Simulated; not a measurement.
## Bands by layer and vacuum level of monolayer Bi2Te3

How far below the vacuum do the levels of monolayer Bi2Te3 lie, and where along the normal do they sit?

Calculated with an electronic-structure code; DFT, PBEsol, plane-wave PAW, default files, scalar-relativistic, in the first sound run; inputs show where later runs differ.

### Step 1. The starting structure

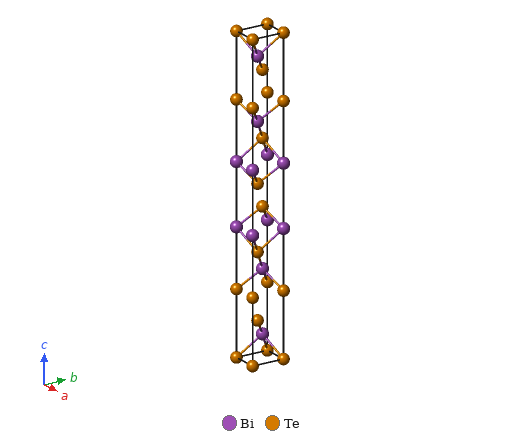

The cell as given, slightly off an axis (bismuth purple, tellurium orange). This picture shows the conventional cell, with its axes. Bonds to atoms that aren't drawn are left out. Some periodic images of atoms are drawn too.

### Step 2. The crystal that the slab is cut from

The crystal itself, as given and without relaxation, is the reference for what the surface changes.

input.yaml reads:

```yaml
crystal:
  lattice:
    - [2.193, 1.2661291403, 10.1656666667]
    - [-2.193, 1.2661291403, 10.1656666667]
    - [0.0, -2.5322582807, 10.1656666667]
  atoms:
    - { symbol: Bi, position: [0.6, 0.6, 0.6] }
    - { symbol: Bi, position: [0.4, 0.4, 0.4] }
    - { symbol: Te, position: [0.7905, 0.7905, 0.7905] }
    - { symbol: Te, position: [0.2095, 0.2095, 0.2095] }
    - { symbol: Te, position: [0.0, 0.0, 0.0] }
kpoints:
  mp_grid: { grid: [8, 8, 8] }
scf:
  occupations: { method: fermi_dirac, width: 0.02 }
  n_extra_bands: 12
hamiltonian:
  xc: pbesol
  pseudopotentials: { kind: paw }
output:
  forces: true
  stress: true
  efg: { contact_densities: true }
  dos:
    projected: true
    de: 0.05
    e_range: [-30, 12]
    nscf_kmesh: { grid: [10, 10, 10] }
```

Launch:

```sh
> dft run input.yaml --threads 4 --pin off --max-ram 10240MiB --backend cpu --events-out ev --progress --plain --runs-dir out
```

Numbers of over 12 decimals in the logs are rounded to 6 here.

The program printed:

```text
basis.fft_grid_basis auto: the FFT boxes are laid along the combinations [[1, 0, -1], [0, 1, -1], [0, 0, 1]] of the cell's own vectors, 4.386, 4.386 and 10.476 Å long. The dense box has 30×30×72 points. Along the cell's own vectors, as sized, it would have 72×72×72, 5.76 times as many. Of the 12 symmetry operations that the crystal satisfies within crystal.symmetry.tolerance (time reversal apart; of a slab, those tha [...]
scf.n_extra_bands = 12 over 39 filled bands (N_el = 78.0): the run solves 51 bands
Te, Bi: output.efg is read without spin–orbit coupling, which moves field gradients at and beside such atoms by some per cent and up to a factor of two; PAW files take it under magnetization.noncollinear and magnetization.spin_orbit
Engine: dft, aarch64-unknown-linux-gnu
Pseudopotentials: kind: paw
Pseudopotential: Bi, paw, valence charge 15, recommended cutoff 420 eV (normal), Bi.paw
Pseudopotential: Te, paw, valence charge 16, recommended cutoff 420 eV (normal), Te.paw
Functional definition: PBEsol
  exchange = pbesol_x
  correlation = pbesol_c
Crystal: 5 atoms, lattice volume = 169.357 Å³
Basis set: ecut = 420 eV, 3345 PW (Γ), FFT grids on a1−a3, a2−a3, a3, exchange–correlation on 60×60×144 points (8 copies of the dense FFT grid, shifted against one another)
Bands: 51, of which v1, the nominal top of the filled ones, is band 39 counted from 1 (38 counted from 0)
Symmetry: 12 space group operations
Space group: R-3m (ITA 166), of the structure as read, at distance tolerance 5.5e-5 Å
k-points: 65 of 512
Non-local potential: Bi, projectors of the file, l = 0: 2, l = 1: 2, l = 2: 2, l = 3: 2
Non-local potential: Te, projectors of the file, l = 0: 2, l = 1: 2, l = 2: 2, l = 3: 2
PAW form: soft (Blöchl's): semilocal exchange-correlation on the pseudo side does not see the compensation charge
PAW frozen core: Bi, regenerated for the run's functional, and the local potential with it (the file was generated under x = pbe(κ = 0.804, μ = 0.219515), c = pbe(β = 0.066725))
PAW frozen core: Te, regenerated for the run's functional, and the local potential with it (the file was generated under x = pbe(κ = 0.804, μ = 0.219515), c = pbe(β = 0.066725))
PAW one-centre angular grid: Bi, 590 points (default); XC on 64 Gauss nodes
PAW one-centre angular grid: Te, 590 points (default); XC on 64 Gauss nodes
Initial density: superposition of atomic densities (neutral atoms: chi_scale 0, normalization atom), corrected by the library's trained network
Initial wavefunctions: pseudopotential atomic-orbital guess
Functional: x = pbesol(κ = 0.804, μ = 0.123457), c = pbesol(β = 0.046)
SCF iter   1: F=—  HF=-45189.660451 eV  |F-HF|=—  |Δ(HF+E_count)|=         —  Δρ=2.00e-3  dr2=1.21e-2  ethr=1.77e-3  ⟨swp⟩=8.7  Hψ=15250  notcnv=0  defer=47
preconditioner: auto → Resta (q_TF=auto, 2.398 Å⁻¹)  ε∞=3.4  [insulator: Δε(μ)=0.224 eV  Ē_g=9.779 eV  σ=0.020 eV  W_gap=0.99  n_scr=42 (ndim 8)  ℏωp=15.1 eV  f_vac=0.015  D(μ)=0.00/eV (n_scr^D=0)  ε∞_Penn≈3.4]
SCF iter   2: F=—  HF=-45189.653694 eV  |F-HF|=—  |Δ(HF+E_count)|=   6.76e-3  Δρ=1.05e-3  dr2=2.23e-3  ethr=1.56e-5  ⟨swp⟩=2.9  Hψ=6147  notcnv=0  defer=310
SCF iter   3: F=—  HF=-45189.653479 eV  |F-HF|=—  |Δ(HF+E_count)|=   2.15e-4  Δρ=4.26e-4  dr2=9.68e-4  ethr=2.86e-6  ⟨swp⟩=2.0  Hψ=5070  notcnv=0  defer=310
SCF iter   4: F=—  HF=-45189.653458 eV  |F-HF|=—  |Δ(HF+E_count)|=   2.11e-5  Δρ=1.85e-4  dr2=1.03e-4  ethr=1.24e-6  ⟨swp⟩=1.6  Hψ=3200  notcnv=0  defer=310
SCF iter   5: F=—  HF=-45189.653467 eV  |F-HF|=—  |Δ(HF+E_count)|=   8.65e-6  Δρ=7.29e-5  dr2=1.15e-5  ethr=1.32e-7  ⟨swp⟩=2.3  Hψ=4437  notcnv=0  defer=310
SCF iter   6: F=—  HF=-45189.653489 eV  |F-HF|=—  |Δ(HF+E_count)|=   2.18e-5  Δρ=1.58e-5  dr2=6.65e-7  ethr=1.47e-8  ⟨swp⟩=2.0  Hψ=3637  notcnv=0  defer=310
SCF iter   7: F=-45189.653489 eV  HF=-45189.653489 eV  |F-HF|=1.12e-8  |Δ(HF+E_count)|=   5.31e-7  Δρ=3.28e-6  dr2=2.79e-8  ethr=1.28e-10  ⟨swp⟩=13.3  Hψ=18238  notcnv=0
SCF 1 converged in 7 iterations: F = -45189.653489 eV  dr2 = 2.79e-8
  greatest PAW one-centre occupation: 0.998 electrons in one spin orbital (limit 2), on the Te atom at site 3 (counted from 0), in its partial waves of l = 2
NSCF: frozen V_eff on 116 k-points
SCF converged after 7 iterations
Free energy (F): -45189.653489 eV
Harris-Foulkes:  -45189.653489 eV  (|F-HF|=1.12e-8)
Internal energy: -45189.653486 eV  (E = F + TS)
E sigma→0 (E₀):  -45189.653488 eV
Entropy (-TS):   -0.000003 eV (-0.001 meV/atom)
Fermi energy:    9.274621 eV
--- Per-component energies (eV) ---
  E_band       = -1000.086760
  E_kinetic    = 1145.413806
  E_local      = -6874.496553  (includes V_loc(G=0)·N_el)
  E_nonlocal   = 202.627425
  E_hartree    = 3421.304106
  E_xc         = -671.409542
  E_vxc        = -601.475830  (∫ρ·V_xc dr)
  E_paw        = -34772.371485  (= ΣΔE_a)
  E_vpaw       = -1714.762596  (= ΣTr[D̂ρ^β])
  E_aug_tail   = -0.001520  (compensation charges beyond the density's cutoff)
  E_ewald      = -7642.023672
  E_core_change = 1.303950  (= ΣΔE_core)
  E_smearing   = -0.000003  (= −TS)
  E_closure    = -0.000000  (closes the sum)
  Σ components = -45189.653489   (vs F -45189.653489, Δ=0.00e0)
--- Forces (eV/Å), atoms counted from 1 ---
  atom   1  Bi     0.00000000     0.00000000    -0.04900902
  atom   2  Bi     0.00000000    -0.00000000     0.04900902
  atom   3  Te     0.00000000     0.00000000    -0.11946012
  atom   4  Te     0.00000000    -0.00000000     0.11946012
  atom   5  Te    -0.00000000     0.00000000     0.00000000
  max |Σ_I F_I| component: 2.78e-17 eV/Å
--- Stress (GPa, compression-positive) ---
       -0.494581       0.000000      -0.000000
        0.000000      -0.494581       0.000000
       -0.000000       0.000000      -0.801411
  P = ⅓ Tr σ = -0.5969 GPa (-5.969 kbar)
--- PAW observables at the nuclei: V_zz in 10²¹ V/m², potentials from the cell's mean, atoms counted from 1 ---
  atom   1  Bi V_zz =    +2.715790   η = 0.0000   by run symmetry: allowed
            electrostatic potential = -17828.902713 V   contact ρ = 17884136.176476 e/Å³
  atom   2  Bi V_zz =    +2.715790   η = 0.0000   by run symmetry: allowed
            electrostatic potential = -17828.902713 V   contact ρ = 17884136.176476 e/Å³
  atom   3  Te V_zz =    +0.749835   η = 0.0000   by run symmetry: allowed
            electrostatic potential = -8648.718193 V   contact ρ = 1466681.439650 e/Å³
  atom   4  Te V_zz =    +0.749835   η = 0.0000   by run symmetry: allowed
            electrostatic potential = -8648.718193 V   contact ρ = 1466681.439650 e/Å³
  atom   5  Te V_zz =    +9.768136   η = 0.0000   by run symmetry: allowed
            electrostatic potential = -8648.902995 V   contact ρ = 1466664.546908 e/Å³
--- Band table (eV; the first three rows and the last of 65) ---
  k-point 0: bands = [... 35 lower, 7.4640, 8.3061, 8.3061, 9.1563, 9.3928, 9.7990, 9.7990, 11.1023, ... 8 higher]
  k-point 1: bands = [... 35 lower, 7.8223, 8.0381, 8.2443, 8.3995, 10.2993, 10.4274, 10.5382, 10.9851, ... 8 higher]
  k-point 2: bands = [... 35 lower, 7.1201, 8.1907, 8.2852, 8.5412, 10.1462, 10.5669, 10.6144, 11.6481, ... 8 higher]
  k-point 64: bands = [... 35 lower, 7.7568, 8.0122, 8.0122, 8.6956, 9.9751, 10.2867, 10.2867, 10.7936, ... 8 higher]
```

The job ended after 22 s (4 threads of Arm Neoverse V1, shared host; peak memory 0.83 GiB; 87 s of CPU time).

Numbers from this step:

```yaml
free_energy: -45189.6535 eV
fermi_energy: 9.275 eV
symmetry_operations: 12
pressure: -0.5969 GPa
gap_on_the_k_mesh: 0.2365 eV
zero_of_energy: valence-band maximum
share_of_occupied_states_in_no_projected_shell: 0.0037 of the occupied states in the window
```

The DOS has structure finer than the step of the table below, so its rows give means over 2 eV, whole bins alone (the curve runs from -24.6 to 5.89 eV). Peaks (eV: height): total -23.1: 200; Te 5p -3.3: 3.26, -2.8: 3.31, -1.6: 3.67, -0.9: 4.85; Bi 6p -3.3: 1.86, 1.0: 3.75, 2.7: 1.89, 3.2: 1.87; Te 5s -10.8: 4.64, -9.8: 1.92; Bi 6s -11.5: 1.81, -9.8: 1.44, -0.7: 0.322.

DOS against E, zero at the valence-band maximum; means over each step; values in states/eV/cell:

```
E (eV)  total    Te 5p    Bi 6p    Te 5s    Bi 6s    Bi 5d
   -16      0        0        0        0        0        0
   -14  0.112  0.00451  0.00327   0.0502   0.0537        0
   -12   2.06    0.133    0.125    0.842    0.954   9.5e-4
   -10   2.58    0.104    0.183     1.62    0.664  0.00225
    -8  0.253   0.0113  0.00697    0.132    0.103        0
    -6  0.116   0.0654   0.0477  0.00195   1.9e-4        0
    -4   3.37     2.03     1.22   0.0676   0.0284  0.00158
    -2   4.13     2.90    0.992   0.0980   0.0922  0.00343
     0   1.85     1.28    0.397   0.0542   0.0727  0.00141
     2   3.78     1.46     1.95   0.0994   0.0217   7.9e-4
     4   3.26    0.849    0.894   0.0195  0.00345        0
```

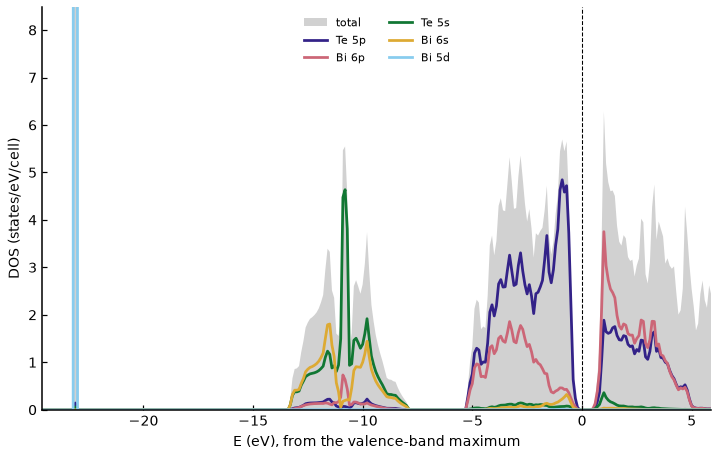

DOS against E. The peaks of deep states run off the scale.

Maxima picked by a test of local sharpness, so broad peaks and shoulders can be missing; peaks within 0.45 eV of a curve's cut are left out. Valence peaks, by row:

```
photon energy (eV)  binding energy (eV)  height (% of the maximum within 13 eV)  main shell  its share (%)
              21.2                9.982                                   10.34       Bi 6s          42.65
              21.2                2.832                                   93.95       Te 5p          64.21
              21.2                1.632                                   84.13       Te 5p          78.86
              21.2               0.8817                                     100       Te 5p          88.01
               150                23.13                                   639.5       Bi 5d           99.9
               150                10.78                                   87.64       Te 5s          76.63
               150                2.832                                    86.2       Te 5p          67.44
               150                1.632                                   82.04       Te 5p          77.92
               150               0.8817                                     100       Te 5p           84.8
              1487                23.13                                   897.2       Bi 5d          99.94
              1487                10.78                                   67.12       Te 5s          66.41
              1487                2.832                                   84.47       Te 5p          69.31
              1487                1.632                                   81.35       Te 5p          79.15
              1487               0.8817                                     100       Te 5p           85.4
              5415                23.13                                   749.9       Bi 5d          99.92
              5415                10.78                                   89.11       Te 5s           65.8
              5415                2.832                                   92.46       Te 5p          58.59
              5415                1.632                                      84       Te 5p          70.93
              5415               0.8817                                     100       Te 5p          79.03
```

Recipe: projected DOS times atomic cross section and asymmetry factor (unpolarised light, 54.7° from the beam), occupied states only, Fermi edge at 77 K, a Lorentzian width of 0.2 eV growing by 0.08 eV per eV of binding energy, and a resolution of 0.15 eV. Curves are cut 10 eV under the photon energy, above any shell that the free atom's threshold puts out of reach, or at the lower edge of the window: 11.2 eV at 21.2 eV, 24.6 eV at 150 eV, 24.6 eV at 1486.7 eV and 24.6 eV at 5414.7 eV. Matrix elements of the solid and inelastic losses aren't modelled, nor non-dipole terms, which matter above 3 keV.

How the area divides among the shells (%):

```
shell  21.2 eV  150 eV  1486.7 eV  5414.7 eV
Bi 6s      3.4     2.8        2.3        4.3
Bi 6p     28.6     2.8        2.1        3.7
Bi 5d      0.0    74.2       82.2       76.1
Te 5s      0.5     9.6        5.0        7.3
Te 5p     67.5    10.7        8.5        8.7
```

Cross sections used, in Mb an electron:

```
shell  21.2 eV  150 eV  1486.7 eV  5414.7 eV
Bi 6s     0.44   0.011     5.5e-4     6.3e-5
Bi 6p      1.4  0.0081     3.6e-4     3.9e-5
Bi 5d        -   0.062     0.0041     2.3e-4
Te 5s    0.034   0.027     8.4e-4     7.4e-5
Te 5p      1.4   0.013     6.2e-4     3.9e-5
```

[end of part 1 of 3]

[Logs are printed without paths, hosts, clocks, repeated set-up lines and the standing remarks that a program may print on its own settings, such as how far it seeks lower states.]

[Hosts, paths, dates, database ids (printed as entryN), source tags and the programs' standing remarks are cut or masked in the printed files.]

[Maps of the electrostatic potential energy from the program leave out the sawtooth potential of an applied field or a dipole correction, so their vacuum need not be flat; work functions include it.]
